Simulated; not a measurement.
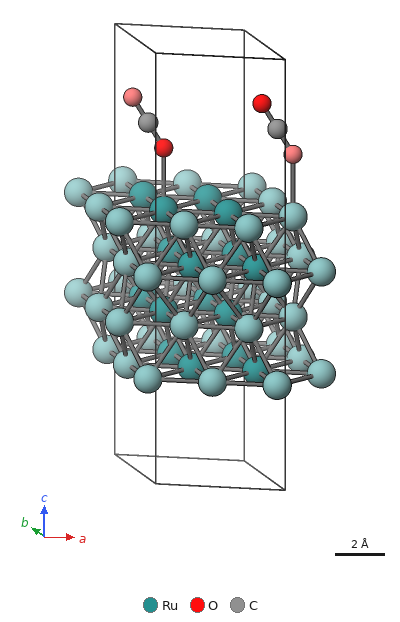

The structure as given in the input (ball-and-stick view of the cell of the calculation, with the vacuum cut short, seen slightly off an axis; neighbours outside the cell are drawn fainter). An atom can appear more than once, as a periodic image.

## Geometry relaxation of Ru$_{16}$CO$_{2}$ (part 1 of 3)

System: Ru$_{16}$CO$_{2}$ (slab, 19 atoms in the cell).
Method: DFT PBE+D3(BJ), scalar-relativistic, plane waves, PAW, no spin polarisation.

The structure derives from an entry of the Crystallography Open Database. The input holds or restrains some coordinates. Forces given for the steps count only the free coordinates. It belongs to a series of runs on one base structure; here: 1 CO2 a cell, tilted, over a top Ru site.

**The input**
```yaml
crystal:
  lattice:
    - [5.3951895498, 0.0, 0.0]
    - [-2.6975947749, 4.6723712083, 0.0]
    - [0.0, 0.0, 26.525026996]
  atoms:
    - { symbol: Ru, position: [0.3333333333, 0.1666666667, 0.301601955] }
    - { symbol: Ru, position: [0.3333333333, 0.6666666667, 0.301601955] }
    - { symbol: Ru, position: [0.8333333333, 0.1666666667, 0.301601955] }
    - { symbol: Ru, position: [0.8333333333, 0.6666666667, 0.301601955] }
    - { symbol: Ru, position: [0.1666666667, 0.3333333333, 0.3820131456] }
    - { symbol: Ru, position: [0.1666666667, 0.8333333333, 0.3820131456] }
    - { symbol: Ru, position: [0.6666666667, 0.3333333333, 0.3820131456] }
    - { symbol: Ru, position: [0.6666666667, 0.8333333333, 0.3820131456] }
    - { symbol: Ru, position: [0.3333333333, 0.1666666667, 0.4629617125] }
    - { symbol: Ru, position: [0.3333333333, 0.6666666667, 0.4629617125] }
    - { symbol: Ru, position: [0.8333333333, 0.1666666667, 0.4629617125] }
    - { symbol: Ru, position: [0.8333333333, 0.6666666667, 0.4629617125] }
    - { symbol: Ru, position: [0.1666666667, 0.3333333333, 0.5408729514] }
    - { symbol: Ru, position: [0.1666666667, 0.8333333333, 0.5408729514] }
    - { symbol: Ru, position: [0.6666666667, 0.3333333333, 0.5408729514] }
    - { symbol: Ru, position: [0.6666666667, 0.8333333333, 0.5408729514] }
    - { symbol: O, position: [-0.0895540704, 0.2818723347, 0.7198096213] }
    - { symbol: C, position: [0.0385562981, 0.307602834, 0.6797267215] }
    - { symbol: O, position: [0.1666666667, 0.3333333333, 0.6396475917] }
basis:
  ecutwfc: 420
kpoints:
  mp_grid: { grid: [4, 4, 1] }
hamiltonian:
  xc: pbe
  dispersion: d3bj
scf:
  occupations: { method: gaussian, width: 0.1 }
output:
  forces: true
  eigenvalues: true
  write_density: true
  write_potential: true
  elf: true
  volumetric_format: npy
relax:
  adjacent_minimum: "off"
  f_tol: 0.04
  max_steps: 100
  constraints: [{ sites: [0, 1, 2, 3, 4, 5, 6, 7] }]
efield:
  axis: 3
  dipole_correction: true
  ramp_width: 0.04
```

Command:
```bash
dft run input.yaml --threads 4 --pin off --max-ram 10240MiB --backend cpu --events-out ev --progress --plain --runs-dir out
```

**Log**
```
Engine: dft, aarch64-unknown-linux-gnu
Pseudopotentials: kind: paw
Pseudopotential: Ru, paw, valence charge 16, recommended cutoff 420 eV (normal), Ru.paw
Pseudopotential: O, paw, valence charge 6, recommended cutoff 420 eV (normal), O.paw
Pseudopotential: C, paw, valence charge 4, recommended cutoff 420 eV (normal), C.paw
Functional definition: PBE
  parameter kappa = 0.804
  parameter beta = 0.06672455060314922
  exchange = pbe_x(kappa = kappa, mu = beta*pi^2/3)
  correlation = pbe_c(beta = beta)
Crystal: 19 atoms, lattice volume = 668.652 Å³
Basis set: ecut = 420 eV, 12935 PW (Γ), exchange–correlation on 80×80×360 points (8 copies of the dense FFT grid, shifted against one another)
Bands: 164, of which v1, the nominal top of the filled ones, is band 136 counted from 1 (135 counted from 0)
Symmetry: 1 space group operations
Space group: P1 (ITA 1), of the structure as read, at distance tolerance 8.7e-5 Å
k-points: 10 of 16 (time reversal used)
Non-local potential: Ru, projectors of the file, l = 0: 3, l = 1: 2, l = 2: 2, l = 3: 1
Non-local potential: O, projectors of the file, l = 0: 2, l = 1: 2, l = 2: 1
Non-local potential: C, projectors of the file, l = 0: 2, l = 1: 2, l = 2: 1
PAW form: soft (Blöchl's): semilocal exchange-correlation on the pseudo side does not see the compensation charge
PAW one-centre angular grid: Ru, 590 points (default); XC on 64 Gauss nodes
PAW one-centre angular grid: O, 110 points (default); XC on 64 Gauss nodes
PAW one-centre angular grid: C, 110 points (default); XC on 64 Gauss nodes
Initial density: superposition of atomic densities (neutral atoms: chi_scale 0, normalization atom), corrected by the library's trained network
Initial wavefunctions: pseudopotential atomic-orbital guess
Functional: x = pbe(κ = 0.804, μ = 0.2195149727645171), c = pbe(β = 0.06672455060314922)
SCF iter   1: F=—  HF=-95442.819627 eV  |F-HF|=—  |Δ(HF+E_count)|=         —  Δρ=1.21e-2  dr2=8.72e0  ethr=1.77e-3  p=-0.089 e·Å  D=-2.40e-2 V/Å  ΔV_dip=0.64 eV  dr2_dipole=3.01e0  V_vac-E_F(+/−)=5.28/4.64 eV  ⟨swp⟩=7.5  Hψ=6928  notcnv=0
efield: sawtooth ramp at fractional position 0.9907 (placed from the atoms, in the widest stretch of the axis that holds none; the zero of the levels goes with the place), width 0.0400; the density the first Hamiltonian is built on has a dipole p = -0.089 e·Å; the dipole correction subtracts the counter field D = -2.40e-2 V/Å, which shifts the + side's vacuum level by +0.64 eV against the − side's; the planar-averaged density in the ramp window peaks in size at 1.6e-5 e/Å³
preconditioner: auto → LDOS  [metal: Δε(μ)=0.014 eV  Ē_g=5.385 eV  σ=0.100 eV  W_gap=0.08  n_scr=138 (ndim 8)  ℏωp=17.2 eV  f_vac=0.574  D(μ)=25.49/eV (n_scr^D=202)  β→1.0]
SCF iter   2: F=—  HF=-95442.733375 eV  |F-HF|=—  |Δ(HF+E_count)|=   8.63e-2  Δρ=9.59e-3  dr2=6.13e-1  ethr=1.77e-3  p=0.019 e·Å  D=5.05e-3 V/Å  ΔV_dip=-0.13 eV  dr2_dipole=1.58e-2  V_vac-E_F(+/−)=4.72/4.85 eV  ⟨swp⟩=2.0  Hψ=2499  notcnv=0  defer=64
SCF iter   3: F=—  HF=-95442.649882 eV  |F-HF|=—  |Δ(HF+E_count)|=   8.35e-2  Δρ=4.62e-3  dr2=1.89e-1  ethr=2.26e-4  p=0.072 e·Å  D=1.95e-2 V/Å  ΔV_dip=-0.52 eV  dr2_dipole=3.11e-3  V_vac-E_F(+/−)=4.39/4.90 eV  ⟨swp⟩=2.0  Hψ=2263  notcnv=0  defer=63
SCF iter   4: F=—  HF=-95442.626790 eV  |F-HF|=—  |Δ(HF+E_count)|=   2.31e-2  Δρ=1.36e-3  dr2=2.77e-2  ethr=6.95e-5  p=0.060 e·Å  D=1.62e-2 V/Å  ΔV_dip=-0.43 eV  dr2_dipole=4.77e-3  V_vac-E_F(+/−)=4.51/4.94 eV  ⟨swp⟩=3.0  Hψ=2095  notcnv=0  defer=63
SCF iter   5: F=—  HF=-95442.626959 eV  |F-HF|=—  |Δ(HF+E_count)|=   1.69e-4  Δρ=5.17e-4  dr2=5.14e-3  ethr=1.02e-5  p=0.066 e·Å  D=1.78e-2 V/Å  ΔV_dip=-0.47 eV  dr2_dipole=2.76e-4  V_vac-E_F(+/−)=4.48/4.96 eV  ⟨swp⟩=2.0  Hψ=2020  notcnv=0  defer=63
SCF iter   6: F=—  HF=-95442.627142 eV  |F-HF|=—  |Δ(HF+E_count)|=   1.83e-4  Δρ=2.45e-4  dr2=1.07e-3  ethr=1.89e-6  p=0.067 e·Å  D=1.80e-2 V/Å  ΔV_dip=-0.48 eV  dr2_dipole=1.50e-8  V_vac-E_F(+/−)=4.49/4.97 eV  ⟨swp⟩=2.0  Hψ=2133  notcnv=0  defer=63
SCF iter   7: F=—  HF=-95442.627214 eV  |F-HF|=—  |Δ(HF+E_count)|=   7.18e-5  Δρ=6.99e-5  dr2=2.03e-4  ethr=3.94e-7  p=0.068 e·Å  D=1.83e-2 V/Å  ΔV_dip=-0.49 eV  dr2_dipole=1.25e-7  V_vac-E_F(+/−)=4.49/4.98 eV  ⟨swp⟩=2.0  Hψ=2193  notcnv=0  defer=63
SCF iter   8: F=-95442.627208 eV  HF=-95442.627216 eV  |F-HF|=8.15e-6  |Δ(HF+E_count)|=   2.12e-6  Δρ=2.68e-5  dr2=2.26e-5  ethr=1.47e-8  p=0.068 e·Å  D=1.85e-2 V/Å  ΔV_dip=-0.49 eV  dr2_dipole=1.06e-8  V_vac-E_F(+/−)=4.50/4.99 eV  ⟨swp⟩=19.6  Hψ=17063  notcnv=0
SCF 1 converged in 8 iterations: F = -95442.627208 eV  dr2 = 2.26e-5
  greatest PAW one-centre occupation: 0.998 electrons in one spin orbital (limit 2), on the Ru atom at site 14 (counted from 0), in its partial waves of l = 0
relax step   1: F+E_penalty+E_count = -95442.62720778 eV  Δ(F+E_penalty+E_count) = +0.000e0 eV  max|allowed force component| = 4.779e0 eV/Å  Δτ_max = 0.0000 Å  (8 SCF iters, dr2 threshold 4.00e-5 eV, accepted)
Initial density: handed on by an earlier stage of this run
Initial wavefunctions: those handed on with the density
iter 1 solved again at ethr=8.88e-5 eV; its pass at ethr=3.10e-3 eV (dr2=2.42e-1 eV) is discarded
SCF iter   1: F=—  HF=-95443.067248 eV  |F-HF|=—  |Δ(HF+E_count)|=         —  Δρ=7.86e-3  dr2=2.41e-1  ethr=8.88e-5  p=0.068 e·Å  D=1.85e-2 V/Å  ΔV_dip=-0.49 eV  dr2_dipole=1.09e-3  V_vac-E_F(+/−)=4.50/4.99 eV  ⟨swp⟩=2.4  Hψ=5584  notcnv=0  defer=60
efield: sawtooth ramp at fractional position 0.9907 (handed on by an earlier solve), width 0.0400; the density the first Hamiltonian is built on has a dipole p = 0.068 e·Å; the dipole correction subtracts the counter field D = 1.85e-2 V/Å, which shifts the + side's vacuum level by -0.49 eV against the − side's; the planar-averaged density in the ramp window peaks in size at 1.7e-6 e/Å³
preconditioner: auto → LDOS  [metal: Δε(μ)=0.041 eV  Ē_g=5.491 eV  σ=0.100 eV  W_gap=0.22  n_scr=138 (ndim 8)  ℏωp=17.2 eV  f_vac=0.570  D(μ)=30.12/eV (n_scr^D=282)  β→1.0]
SCF iter   2: F=—  HF=-95443.028200 eV  |F-HF|=—  |Δ(HF+E_count)|=   3.90e-2  Δρ=4.54e-3  dr2=9.55e-2  ethr=8.87e-5  p=0.118 e·Å  D=3.21e-2 V/Å  ΔV_dip=-0.85 eV  dr2_dipole=2.13e-3  V_vac-E_F(+/−)=4.15/5.00 eV  ⟨swp⟩=3.0  Hψ=2439  notcnv=0  defer=60
SCF iter   3: F=—  HF=-95442.999259 eV  |F-HF|=—  |Δ(HF+E_count)|=   2.89e-2  Δρ=1.95e-3  dr2=2.27e-2  ethr=3.51e-5  p=0.086 e·Å  D=2.32e-2 V/Å  ΔV_dip=-0.61 eV  dr2_dipole=5.23e-4  V_vac-E_F(+/−)=4.38/5.00 eV  ⟨swp⟩=3.0  Hψ=2260  notcnv=0  defer=61
SCF iter   4: F=—  HF=-95442.994533 eV  |F-HF|=—  |Δ(HF+E_count)|=   4.73e-3  Δρ=5.10e-4  dr2=2.30e-3  ethr=8.33e-6  p=0.078 e·Å  D=2.12e-2 V/Å  ΔV_dip=-0.56 eV  dr2_dipole=1.58e-5  V_vac-E_F(+/−)=4.44/5.00 eV  ⟨swp⟩=3.0  Hψ=1882  notcnv=0  defer=61
SCF iter   5: F=—  HF=-95442.994241 eV  |F-HF|=—  |Δ(HF+E_count)|=   2.92e-4  Δρ=2.14e-4  dr2=3.91e-4  ethr=8.45e-7  p=0.081 e·Å  D=2.19e-2 V/Å  ΔV_dip=-0.58 eV  dr2_dipole=3.58e-5  V_vac-E_F(+/−)=4.42/5.00 eV  ⟨swp⟩=3.0  Hψ=2185  notcnv=0  defer=61
SCF iter   6: F=-95442.994152 eV  HF=-95442.994189 eV  |F-HF|=3.71e-5  |Δ(HF+E_count)|=   5.17e-5  Δρ=6.30e-5  dr2=5.61e-5  ethr=3.68e-8  p=0.080 e·Å  D=2.16e-2 V/Å  ΔV_dip=-0.57 eV  dr2_dipole=4.75e-6  V_vac-E_F(+/−)=4.43/5.00 eV  ⟨swp⟩=20.6  Hψ=17411  notcnv=0
SCF 2 converged in 6 iterations: F = -95442.994152 eV  dr2 = 5.61e-5
  greatest PAW one-centre occupation: 0.998 electrons in one spin orbital (limit 2), on the Ru atom at site 15 (counted from 0), in its partial waves of l = 0
relax step   2: F+E_penalty+E_count = -95442.99415190 eV  Δ(F+E_penalty+E_count) = -3.669e-1 eV  max|allowed force component| = 1.783e0 eV/Å  Δτ_max = 0.1944 Å  (6 SCF iters, dr2 threshold 1.00e-4 eV, accepted)
[... from here on the SCF iterations and repeated set-up lines of each step are left out, up to the last step ...]
SCF 3 converged in 6 iterations: F = -95443.043079 eV  dr2 = 2.46e-5
relax step   3: F+E_penalty+E_count = -95443.04307901 eV  Δ(F+E_penalty+E_count) = -4.893e-2 eV  max|allowed force component| = 1.021e0 eV/Å  Δτ_max = 0.0768 Å  (6 SCF iters, dr2 threshold 1.00e-4 eV, accepted)
SCF 4 converged in 6 iterations: F = -95443.072729 eV  dr2 = 4.37e-5
relax step   4: F+E_penalty+E_count = -95443.07272924 eV  Δ(F+E_penalty+E_count) = -2.965e-2 eV  max|allowed force component| = 3.849e-1 eV/Å  Δτ_max = 0.1952 Å  (6 SCF iters, dr2 threshold 1.00e-4 eV, accepted)
SCF 5 converged in 6 iterations: F = -95443.089028 eV  dr2 = 1.40e-5
relax step   5: F+E_penalty+E_count = -95443.08902840 eV  Δ(F+E_penalty+E_count) = -1.630e-2 eV  max|allowed force component| = 1.703e-1 eV/Å  Δτ_max = 0.2000 Å  (6 SCF iters, dr2 threshold 2.11e-5 eV, accepted)
SCF 6 converged in 8 iterations: F = -95443.103938 eV  dr2 = 5.91e-7
relax step   6: F+E_penalty+E_count = -95443.10393844 eV  Δ(F+E_penalty+E_count) = -1.491e-2 eV  max|allowed force component| = 1.056e-1 eV/Å  Δτ_max = 0.2000 Å  (8 SCF iters, dr2 threshold 4.12e-6 eV, accepted)
SCF 7 converged in 8 iterations: F = -95443.105510 eV  dr2 = 5.13e-7
relax step   7: F+E_penalty+E_count = -95443.10550974 eV  Δ(F+E_penalty+E_count) = -1.571e-3 eV  max|allowed force component| = 8.797e-1 eV/Å  Δτ_max = 0.1953 Å  (8 SCF iters, dr2 threshold 2.18e-6 eV, accepted)
SCF 8 converged in 6 iterations: F = -95443.120233 eV  dr2 = 1.12e-5
relax step   8: F+E_penalty+E_count = -95443.12023311 eV  Δ(F+E_penalty+E_count) = -1.472e-2 eV  max|allowed force component| = 4.793e-1 eV/Å  Δτ_max = 0.1941 Å  (6 SCF iters, dr2 threshold 1.00e-4 eV, accepted)
SCF 9 converged in 6 iterations: F = -95443.126933 eV  dr2 = 3.28e-5
relax step   9: F+E_penalty+E_count = -95443.12693338 eV  Δ(F+E_penalty+E_count) = -6.700e-3 eV  max|allowed force component| = 8.689e-2 eV/Å  Δτ_max = 0.1371 Å  (6 SCF iters, dr2 threshold 6.82e-5 eV, accepted)
SCF 10 converged in 10 iterations: F = -95443.131294 eV  dr2 = 1.52e-8
relax step  10: F+E_penalty+E_count = -95443.13129350 eV  Δ(F+E_penalty+E_count) = -4.360e-3 eV  max|allowed force component| = 3.003e-2 eV/Å  Δτ_max = 0.2000 Å  (10 SCF iters, accepted)
SCF 11 converged in 9 iterations: F = -95443.130539 eV  dr2 = 7.30e-8
relax step  11: F+E_penalty+E_count = -95443.13053941 eV  Δ(F+E_penalty+E_count) = +7.541e-4 eV  max|allowed force component| = 4.594e-1 eV/Å  Δτ_max = 0.1959 Å  (9 SCF iters, rejected (line search))
SCF 12 converged in 9 iterations: F = -95443.132362 eV  dr2 = 1.75e-8
relax step  12: F+E_penalty+E_count = -95443.13236163 eV  Δ(F+E_penalty+E_count) = -1.068e-3 eV  max|allowed force component| = 1.319e-1 eV/Å  Δτ_max = 0.0940 Å  (9 SCF iters, accepted)
SCF 13 converged in 9 iterations: F = -95443.132700 eV  dr2 = 2.34e-8
relax step  13: F+E_penalty+E_count = -95443.13270037 eV  Δ(F+E_penalty+E_count) = -3.387e-4 eV  max|allowed force component| = 1.065e-1 eV/Å  Δτ_max = 0.0977 Å  (9 SCF iters, dr2 threshold 2.08e-6 eV, accepted)
SCF 14 converged in 6 iterations: F = -95443.133025 eV  dr2 = 3.84e-6
relax step  14: F+E_penalty+E_count = -95443.13302504 eV  Δ(F+E_penalty+E_count) = -3.247e-4 eV  max|allowed force component| = 8.154e-2 eV/Å  Δτ_max = 0.0418 Å  (6 SCF iters, dr2 threshold 7.39e-6 eV, accepted)
SCF 15 converged in 6 iterations: F = -95443.133182 eV  dr2 = 3.63e-7
relax step  15: F+E_penalty+E_count = -95443.13318204 eV  Δ(F+E_penalty+E_count) = -1.570e-4 eV  max|allowed force component| = 2.483e-2 eV/Å  Δτ_max = 0.0252 Å  (6 SCF iters, dr2 threshold 3.90e-6 eV, accepted)
iter 1 solved again at ethr=1.46e-10 eV; its pass at ethr=3.10e-3 eV (dr2=3.97e-7 eV) is discarded
SCF iter   1: F=—  HF=-95443.133191 eV  |F-HF|=—  |Δ(HF+E_count)|=         —  Δρ=5.61e-6  dr2=3.97e-7  ethr=1.46e-10  p=0.058 e·Å  D=1.58e-2 V/Å  ΔV_dip=-0.42 eV  dr2_dipole=1.43e-7  V_vac-E_F(+/−)=4.58/4.99 eV  ⟨swp⟩=1.0  Hψ=3860  notcnv=0
efield: sawtooth ramp at fractional position 0.9907 (handed on by an earlier solve), width 0.0400; the density the first Hamiltonian is built on has a dipole p = 0.058 e·Å; the dipole correction subtracts the counter field D = 1.58e-2 V/Å, which shifts the + side's vacuum level by -0.42 eV against the − side's; the planar-averaged density in the ramp window peaks in size at 1.7e-6 e/Å³
preconditioner: auto → LDOS  [metal: Δε(μ)=0.019 eV  Ē_g=5.484 eV  σ=0.100 eV  W_gap=0.11  n_scr=138 (ndim 8)  ℏωp=17.2 eV  f_vac=0.570  D(μ)=30.61/eV (n_scr^D=294)  β→1.0]
SCF iter   2: F=—  HF=-95443.133182 eV  |F-HF|=—  |Δ(HF+E_count)|=   8.84e-6  Δρ=8.58e-6  dr2=5.15e-7  ethr=1.46e-10  p=0.058 e·Å  D=1.58e-2 V/Å  ΔV_dip=-0.42 eV  dr2_dipole=6.42e-9  V_vac-E_F(+/−)=4.58/4.99 eV  ⟨swp⟩=3.0  Hψ=2566  notcnv=0
SCF iter   3: F=-95443.133182 eV  HF=-95443.133182 eV  |F-HF|=3.67e-8  |Δ(HF+E_count)|=   6.89e-8  Δρ=2.68e-6  dr2=7.16e-8  ethr=3.68e-11  p=0.058 e·Å  D=1.58e-2 V/Å  ΔV_dip=-0.42 eV  dr2_dipole=1.36e-8  V_vac-E_F(+/−)=4.58/4.99 eV  ⟨swp⟩=9.7  Hψ=13105  notcnv=0
SCF 16 converged in 3 iterations: F = -95443.133182 eV  dr2 = 7.16e-8
relax step  16: F+E_penalty+E_count = -95443.13318236 eV  Δ(F+E_penalty+E_count) = -3.206e-7 eV  max|allowed force component| = 2.487e-2 eV/Å  Δτ_max = 0.0000 Å  (3 SCF iters, accepted)
```

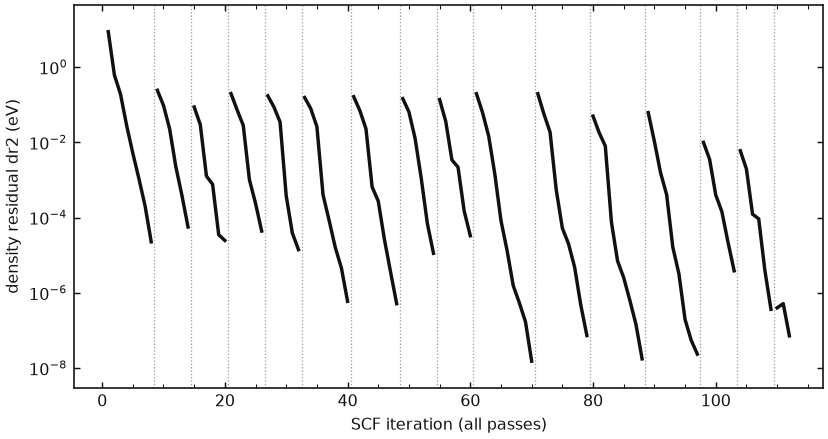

Convergence of the self-consistent field: density residual dr2 against the SCF iteration. The dotted lines part the SCF passes of the relaxation: geometry steps, rejected trials and re-solves on a re-selected basis. The 16 passes take 3 to 10 iterations each, 112 in all.

Timing: the PBE+D3(BJ) relaxation behind this (19 atoms in its input) took 11 min on 4 threads of Arm Neoverse V1, with a peak memory of 2.7 GiB. The host was shared, so the time is rough. The program was a development build.
